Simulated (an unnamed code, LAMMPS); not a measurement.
# Relaxing amorphous SiO2 (84 atoms)

Aim: bring amorphous SiO2 (84 atoms) to a nearby minimum of the energy and see what moves.

Main program and level: unnamed code; Kohn-Sham DFT, PBE, PAW (set soft_2), plane waves.

**Experiments to compare with.** The density of pristine, uncompressed silica glass was measured at room temperature as a reference for densified samples (“Siliceous zeolite-derived topology of amorphous silica”, 2023, PMC10710485): density 2.2 g/cm³. A silica glass plate was measured by high-energy x-ray diffraction at 20 K and the Si-O distance was taken from the first PDF peak (“Polyhedral units and network connectivity in calcium aluminosilicate glasses from high-energy x-ray diffraction”, 2000, arxiv:cond-mat/0007490): nearest Si–O distance 1.61 Å; number of O about Si 4. The nearest silicon-silicon distance in amorphous silica was obtained by fitting a symmetric peak to the measured radial distribution (as quoted in “New insights into the origin of the first sharp diffraction peak in amorphous silica from an analysis of chemical and radial ordering”, 2024, arxiv:2403.10632): nearest Si–Si distance 3.08 Å; nearest O–O distance 2.63 Å. The mean Si-O-Si angle was obtained by reanalysing earlier high-energy photon diffraction data in combination with published neutron diffraction data on silica glass (“Bond angle distribution in amorphous germania and silica”, 1996, arxiv:chem-ph/9603004): Si–O–Si angle 148.3 °.

**1. Set-up**

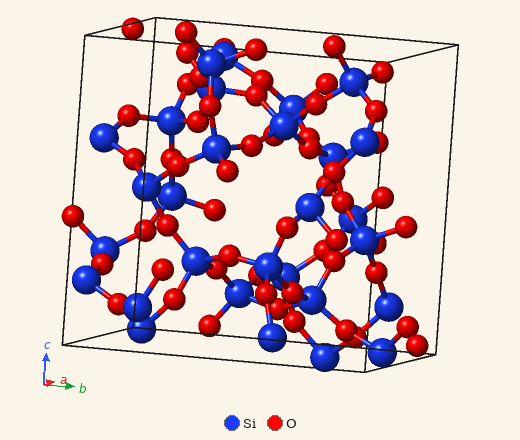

The starting structure, seen from a free direction (silicon blue, oxygen red). Bonds to atoms that aren't drawn are left out. Some periodic images of atoms are drawn too.

The cell holds 84 atoms: 28 Si and 56 O. Its edges and angles: a = 10.829 Å, b = 10.829 Å, c = 10.829 Å, α = 90.0°, β = 90.0°, γ = 90.0°. 84 atoms (28 Si, 56 O) placed at random at 2.2 g/cm³, melted at 5000 K for 10 ps at fixed volume with the Morse and Coulomb pair potential with partial charges (Pedone, Malavasi, Menziani, Cormack and Segre, J. Phys. Chem. B 110, 11780 (2006)). Quenched from 5000 K to 300 K at 50 K/ps and fixed volume, held 5 ps, then minimised at fixed cell.

Before any run, some limits are plain. The quench rate of 50 K/ps is orders of magnitude faster than experiment, which tends to freeze in extra defects. The starting topology of bonds comes from the classical model. Only the Γ point is sampled in the main run, in a cell whose shortest periodic width is 11 Å.

**2. The classical run that made the cell**

A classical potential makes the cell.

This step: classical MD, Morse and Coulomb pair potential with partial charges (Pedone, Malavasi, Menziani, Cormack and Segre, J. Phys. Chem. B 110, 11780 (2006)) (LAMMPS 22 Jul 2025 - Update 4).

File in.lmp:

```
# melt-quench of Si28O56
units metal
atom_style charge
boundary p p p
region box block 0 10.8288 0 10.8288 0 10.8288
create_box 2 box
mass 1 28.0850   # Si
mass 2 15.9990   # O
create_atoms 1 random 28 40749 NULL overlap 1.5 maxtry 2000
create_atoms 2 random 56 40756 NULL overlap 1.5 maxtry 2000
pair_style hybrid/overlay pedone 5.5 coul/long 8.0
pair_coeff * * coul/long
pair_coeff 1 2 pedone 0.340554 2.006700 2.100000 1   # Si-O
pair_coeff 2 2 pedone 0.042395 1.379316 3.618701 22   # O-O
set type 1 charge 2.4
set type 2 charge -1.2
kspace_style pppm 1.0e-4
neigh_modify delay 0 every 1 check yes
thermo_style custom step time temp pe press density
thermo_modify norm yes
timestep 0.002
thermo 100
min_style cg
minimize 1e-4 1e-4 200 2000
reset_timestep 0
velocity all create 5000 40750 mom yes dist gaussian
fix lim all nve/limit 0.05
fix lan all langevin 5000 5000 0.2 40751 zero yes
thermo 500
run 1000 post no
unfix lim
unfix lan
thermo 833
fix md all nvt temp 5000 5000 0.2
run 5000 post no
unfix md
thermo 4700
fix md all nvt temp 5000 300 0.2
run 47000 post no
unfix md
thermo 1250
fix md all nvt temp 300 300 0.2
run 2500 post no
unfix md
thermo 100
min_style cg
minimize 0 1e-3 2000 20000
write_dump all custom glass.dump id type xs ys zs modify sort id
```

The run is started by

```console
> lmp -in in.lmp -log none -nocite
```

Numbers of over 12 decimals in the logs are rounded to 6 here.

Log:

```text
LAMMPS (22 Jul 2025 - Update 4)
Created orthogonal box = (0 0 0) to (10.8288 10.8288 10.8288)
Created 28 atoms
Created 56 atoms
PPPM initialization ...
  G vector (1/distance) = 0.3830371
  grid = 12 12 12
  estimated relative force accuracy = 6.189654e-05
   Step          Time           Temp          PotEng         Press         Density
         0   0              0             -3.8603529      385839.93      2.1999748
        90   0.18           0             -17.474067     -43847.492      2.1999748
Minimization stats:
  Stopping criterion = energy tolerance
  Energy initial, next-to-last, final =
     -3.86035285617732  -17.4725071050943  -17.4740666864337
  Force two-norm initial, final = 302.85856 1.9462092
  Iterations, force evaluations = 90 116
   Step          Time           Temp          PotEng         Press         Density
[... 12 lines left out ...]
[... 1 line left out ...]
   Step          Time           Temp          PotEng         Press         Density
[... 12 lines left out ...]
   Step          Time           Temp          PotEng         Press         Density
[... 2 lines left out ...]
     55000   110            258.86152     -17.703041     -8089.7157      2.1999748
     55500   111            273.63801     -17.70909      -17603.054      2.1999748
   Step          Time           Temp          PotEng         Press         Density
     55500   111            273.63801     -17.70909      -17603.054      2.1999748
     55519   111.038        273.63801     -17.742227     -6840.1536      2.1999748
Minimization stats:
  Stopping criterion = linesearch alpha is zero
  Energy initial, next-to-last, final =
     -17.7090903506647  -17.7422267851019  -17.7422267851019
  Force two-norm initial, final = 12.230678 0.34955032
  Iterations, force evaluations = 19 71
```

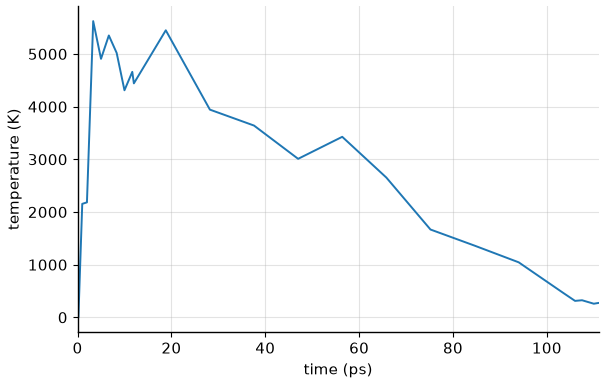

Temperature against time.

**3. Single point at the start**

The forces at the start show how far the geometry lies from a minimum of this functional.

File input.yaml:

```yaml
crystal:
  lattice:
    - [10.8288, 0.0, 0.0]
    - [0.0, 10.8288, 0.0]
    - [0.0, 0.0, 10.8288]
  atoms:
    - { symbol: Si, position: [0.74643, 0.28874, 0.61554] }
    - { symbol: Si, position: [0.46169, 0.86242, 0.38734] }
    - { symbol: Si, position: [0.96049, 0.72541, 0.66357] }
    - { symbol: Si, position: [0.27779, 8.0e-05, 0.19475] }
    - { symbol: Si, position: [0.46658, 0.14967, 0.0388] }
    - { symbol: Si, position: [0.87258, 0.03853, 0.07485] }
    - { symbol: Si, position: [0.77946, 0.71689, 0.86691] }
    - { symbol: Si, position: [0.72633, 0.49257, 0.25434] }
    - { symbol: Si, position: [0.1053, 0.69237, 0.27455] }
    - { symbol: Si, position: [0.31948, 0.01494, 0.65232] }
    - { symbol: Si, position: [0.15804, 0.42551, 0.96082] }
    - { symbol: Si, position: [0.53791, 0.11607, 0.48999] }
    - { symbol: Si, position: [0.10752, 0.90018, 0.47918] }
    - { symbol: Si, position: [0.30928, 0.49835, 0.19297] }
    - { symbol: Si, position: [0.46987, 0.32064, 0.82979] }
    - { symbol: Si, position: [0.40474, 0.75232, 0.64942] }
    - { symbol: Si, position: [0.87483, 0.48768, 0.01696] }
    - { symbol: Si, position: [0.17956, 0.66206, 0.809] }
    - { symbol: Si, position: [0.91187, 0.57178, 0.44254] }
    - { symbol: Si, position: [0.21326, 0.25611, 0.73449] }
    - { symbol: Si, position: [0.75974, 0.24966, 0.88663] }
    - { symbol: Si, position: [0.03289, 0.1101, 0.31249] }
    - { symbol: Si, position: [0.09772, 0.84275, 0.02905] }
    - { symbol: Si, position: [0.5278, 0.6883, 0.1754] }
    - { symbol: Si, position: [0.62884, 0.90876, 0.0196] }
    - { symbol: Si, position: [0.51394, 0.30201, 0.26829] }
    - { symbol: Si, position: [0.01848, 0.32118, 0.50819] }
    - { symbol: Si, position: [0.60041, 0.53857, 0.72054] }
    - { symbol: O, position: [0.15989, 0.31474, 0.86082] }
    - { symbol: O, position: [0.53992, 0.23344, 0.13744] }
    - { symbol: O, position: [0.49939, 0.20268, 0.37562] }
    - { symbol: O, position: [0.54716, 0.80455, 0.08637] }
    - { symbol: O, position: [0.981, 0.94087, 0.02474] }
    - { symbol: O, position: [0.05704, 0.63355, 0.73027] }
    - { symbol: O, position: [0.1463, 0.80585, 0.36701] }
    - { symbol: O, position: [0.03835, 0.82366, 0.58573] }
    - { symbol: O, position: [0.01237, 0.46527, 0.47608] }
    - { symbol: O, position: [0.07367, 0.7397, 0.13688] }
    - { symbol: O, position: [0.84448, 0.62897, 0.97121] }
    - { symbol: O, position: [0.60883, 0.25102, 0.85357] }
    - { symbol: O, position: [0.63507, 0.3829, 0.28582] }
    - { symbol: O, position: [0.82137, 0.14393, 0.9756] }
    - { symbol: O, position: [0.01705, 0.00035, 0.41532] }
    - { symbol: O, position: [0.4097, 0.24716, 0.94282] }
    - { symbol: O, position: [0.39666, 0.39664, 0.26009] }
    - { symbol: O, position: [0.28425, 0.69453, 0.7111] }
    - { symbol: O, position: [0.98135, 0.65117, 0.33978] }
    - { symbol: O, position: [0.74778, 0.95874, 0.09972] }
    - { symbol: O, position: [0.51873, 0.75362, 0.30824] }
    - { symbol: O, position: [0.51313, 0.64881, 0.66371] }
    - { symbol: O, position: [0.42504, 0.09455, 0.58395] }
    - { symbol: O, position: [0.36464, 0.931, 0.29505] }
    - { symbol: O, position: [0.70227, 0.61499, 0.79143] }
    - { symbol: O, position: [0.54734, 0.03065, 0.99238] }
    - { symbol: O, position: [0.16674, 0.07371, 0.25864] }
    - { symbol: O, position: [0.64359, 0.59621, 0.18386] }
    - { symbol: O, position: [0.4083, 0.6041, 0.14641] }
    - { symbol: O, position: [0.69436, 0.82772, 0.91349] }
    - { symbol: O, position: [0.65026, 0.18846, 0.55832] }
    - { symbol: O, position: [0.36049, 0.09247, 0.12016] }
    - { symbol: O, position: [0.80445, 0.24409, 0.74705] }
    - { symbol: O, position: [0.21405, 0.91125, 0.09337] }
    - { symbol: O, position: [0.66728, 0.42148, 0.64265] }
    - { symbol: O, position: [0.22143, 0.96698, 0.54767] }
    - { symbol: O, position: [0.78772, 0.53017, 0.38089] }
    - { symbol: O, position: [0.87054, 0.30171, 0.53828] }
    - { symbol: O, position: [0.04077, 0.23639, 0.38805] }
    - { symbol: O, position: [0.93426, 0.09821, 0.19904] }
    - { symbol: O, position: [0.88498, 0.64862, 0.56432] }
    - { symbol: O, position: [0.83559, 0.46587, 0.15796] }
    - { symbol: O, position: [0.3924, 0.8963, 0.71019] }
    - { symbol: O, position: [0.87774, 0.77408, 0.77294] }
    - { symbol: O, position: [0.11881, 0.28842, 0.61867] }
    - { symbol: O, position: [0.55255, 0.97437, 0.4352] }
    - { symbol: O, position: [0.21306, 0.54482, 0.88856] }
    - { symbol: O, position: [0.79477, 0.38382, 0.94201] }
    - { symbol: O, position: [0.5141, 0.46023, 0.81746] }
    - { symbol: O, position: [0.23698, 0.42475, 0.0859] }
    - { symbol: O, position: [0.20742, 0.5833, 0.26497] }
    - { symbol: O, position: [0.40583, 0.79452, 0.50723] }
    - { symbol: O, position: [0.01701, 0.45761, 0.99429] }
    - { symbol: O, position: [0.13899, 0.77493, 0.90303] }
    - { symbol: O, position: [0.35808, 0.3101, 0.72796] }
    - { symbol: O, position: [0.24061, 0.10827, 0.7365] }
kpoints:
  mp_grid: { grid: [1, 1, 1] }
hamiltonian:
  xc: pbe
scf:
  occupations: { method: fermi_dirac, width: 0.025 }
output:
  forces: true
```

The run is started by

```console
> dft run input.yaml --threads 4 --pin off --max-ram 8192MiB --backend cpu --events-out ev --progress --plain --runs-dir out
```

Log:

```text
Engine: dft, aarch64-unknown-linux-gnu
Pseudopotentials: kind: paw
Pseudopotential: Si, paw, valence charge 4, recommended cutoff 420 eV (normal), Si.paw
Pseudopotential: O, paw, valence charge 6, recommended cutoff 420 eV (normal), O.paw
[... 5 lines on functional and potentials left out ...]
Crystal: 84 atoms, lattice volume = 1269.817 Å³
Basis set: ecut = 420 eV, 24837 PW (Γ), exchange–correlation on 150×150×150 points (8 copies of the dense FFT grid, shifted against one another)
Bands: 308, of which v1, the nominal top of the filled ones, is band 224 counted from 1 (223 counted from 0)
Symmetry: 1 space group operations
Space group: P1 (ITA 1), of the structure as read, at distance tolerance 1.1e-4 Å
k-points: 1
[... 5 lines on functional and potentials left out ...]
Initial density: superposition of atomic densities (neutral atoms: chi_scale 0, normalization atom), corrected by the library's trained network
Initial wavefunctions: pseudopotential atomic-orbital guess
Functional: x = pbe(κ = 0.804, μ = 0.219515), c = pbe(β = 0.066725)
SCF iter   1: F=—  HF=-49664.486632 eV  |F-HF|=—  |Δ(HF+E_count)|=         —  Δρ=1.96e-3  dr2=3.59e-2  ethr=1.77e-3  ⟨swp⟩=7.0  Hψ=1544  notcnv=0  defer=49
preconditioner: auto → Resta (q_TF=auto, 2.293 Å⁻¹)  ε∞=2.8  [insulator: Δε(μ)=4.784 eV  Ē_g=16.324 eV  σ=0.025 eV  W_gap=1.00  n_scr=250 (ndim 8)  ℏωp=22.1 eV  f_vac=0.255  D(μ)=0.00/eV (n_scr^D=0)  ε∞_Penn≈2.8]
SCF iter   2: F=—  HF=-49664.486220 eV  |F-HF|=—  |Δ(HF+E_count)|=   4.12e-4  Δρ=9.05e-4  dr2=6.45e-3  ethr=8.01e-6  ⟨swp⟩=2.0  Hψ=529  notcnv=0  defer=78
SCF iter   3: F=—  HF=-49664.489642 eV  |F-HF|=—  |Δ(HF+E_count)|=   3.42e-3  Δρ=3.39e-4  dr2=1.59e-3  ethr=1.44e-6  ⟨swp⟩=3.0  Hψ=390  notcnv=0  defer=30
automatic band count: iteration 3 solves 260 bands in place of 308: the levels show a gap, and the empty bands left out lie too high to hold charge; the band table lists the bands solved (type scf.n_extra_bands for more)
SCF iter   4: F=—  HF=-49664.489958 eV  |F-HF|=—  |Δ(HF+E_count)|=   3.15e-4  Δρ=8.75e-5  dr2=1.26e-4  ethr=3.55e-7  ⟨swp⟩=2.0  Hψ=402  notcnv=0  defer=30
SCF iter   5: F=—  HF=-49664.489947 eV  |F-HF|=—  |Δ(HF+E_count)|=   1.08e-5  Δρ=5.68e-5  dr2=3.37e-5  ethr=2.82e-8  ⟨swp⟩=2.0  Hψ=414  notcnv=0  defer=30
SCF iter   6: F=—  HF=-49664.488271 eV  |F-HF|=—  |Δ(HF+E_count)|=   1.68e-3  Δρ=1.34e-5  dr2=2.27e-6  ethr=7.53e-9  ⟨swp⟩=3.0  Hψ=449  notcnv=0  defer=30
SCF iter   7: F=—  HF=-49664.488270 eV  |F-HF|=—  |Δ(HF+E_count)|=   1.11e-7  Δρ=5.31e-6  dr2=3.47e-7  ethr=5.08e-10  ⟨swp⟩=2.0  Hψ=405  notcnv=0  defer=30
SCF iter   8: F=-49664.488270 eV  HF=-49664.488270 eV  |F-HF|=6.64e-8  |Δ(HF+E_count)|=   9.37e-8  Δρ=2.76e-6  dr2=8.13e-8  ethr=2.23e-11  ⟨swp⟩=4.0  Hψ=888  notcnv=0
SCF 1 converged in 8 iterations: F = -49664.488270 eV  dr2 = 8.13e-8
  greatest PAW one-centre occupation: 0.867 electrons in one spin orbital (limit 2), on the O atom at site 43 (counted from 0), in its partial waves of l = 0
SCF converged after 8 iterations
Free energy (F): -49664.488270 eV
Harris-Foulkes:  -49664.488270 eV  (|F-HF|=6.64e-8)
Internal energy: -49664.488270 eV  (E = F + TS)
E sigma→0 (E₀):  -49664.488270 eV
Fermi energy:    3.754155 eV
--- Per-component energies (eV) ---
  E_band       = -2630.736574
  E_kinetic    = 11273.842043
  E_local      = -35969.487214  (includes V_loc(G=0)·N_el)
  E_nonlocal   = 3363.378714
  E_hartree    = 13741.268516
  E_xc         = -5714.358856
  E_vxc        = -6632.539938  (∫ρ·V_xc dr)
  E_paw        = -23278.353204  (= ΣΔE_a)
  E_vpaw       = -2148.600706  (= ΣTr[D̂ρ^β])
  E_aug_tail   = 0.145009  (compensation charges beyond the density's cutoff)
  E_ewald      = -13080.923279
  E_smearing   = -0.000000  (= −TS)
  E_closure    = -0.000000  (closes the sum)
  Σ components = -49664.488270   (vs F -49664.488270, Δ=0.00e0)
--- Forces (eV/Å), atoms counted from 1 ---
  atom   1  Si    -0.90310807     0.93193957     1.46455027
  atom   2  Si    -0.42352714     1.38813952    -0.09547195
  atom   3  Si     1.52920843    -0.42705258    -0.44015674
  atom   4  Si    -0.74591473    -1.10699396     0.31102062
  atom   5  Si     0.89436036    -0.22063710     0.63715823
  atom   6  Si     0.21687438    -0.57093140    -0.53536998
  atom   7  Si    -0.14997500    -1.40352432     0.25890605
  atom   8  Si    -0.76403362     0.77652711    -1.50851309
  atom   9  Si     0.59099561     1.14931186     0.15795956
  atom  10  Si     0.19381996    -0.91262657    -1.39511977
  atom  11  Si    -0.45732676     1.38117607    -0.65981693
  atom  12  Si    -0.37261167    -0.86541015    -0.15454133
  atom  13  Si     0.06254795    -0.38031464    -0.65485247
  atom  14  Si     0.79961927     1.16205203    -0.13085377
[...]
atom  83  O     -0.25565845     0.26368844    -0.81306980
  atom  84  O     -0.79523217    -0.15935598     1.10558167
  max |Σ_I F_I| component: 2.03e-5 eV/Å
```

Run time: 9.4 s. Hardware: 4 threads of Arm Neoverse V1, shared host; peak memory 1.3 GiB; 34 s of CPU time.

The run gave:

```yaml
free_energy: -49664.4883 eV
free_energy_per_atom: -591.2439 eV/atom
scf_cycles: 8
r_m_s_force_component: 0.688 eV/Å
longest_force: 2.118 eV/Å
fermi_energy: 3.754 eV
```

The r.m.s. force component of 0.69 eV/Å sets the starting point.

Length of the force by element:

```tsv
element	coordination	atoms	mean length of the force (eV/Å)	spread	least	most
O	all	56	0.938	0.374	0.185	1.86
Si	all	28	1.45	0.333	0.760	2.12
```

(Part 1 of 4 ends here.)

[Logs are printed without paths, hosts, clocks, repeated set-up lines and the standing remarks that a program may print on its own settings, such as how far it seeks lower states.]

[Hosts, paths, dates, database ids (printed as entryN), source tags and the programs' standing remarks are cut or masked in the printed files.]
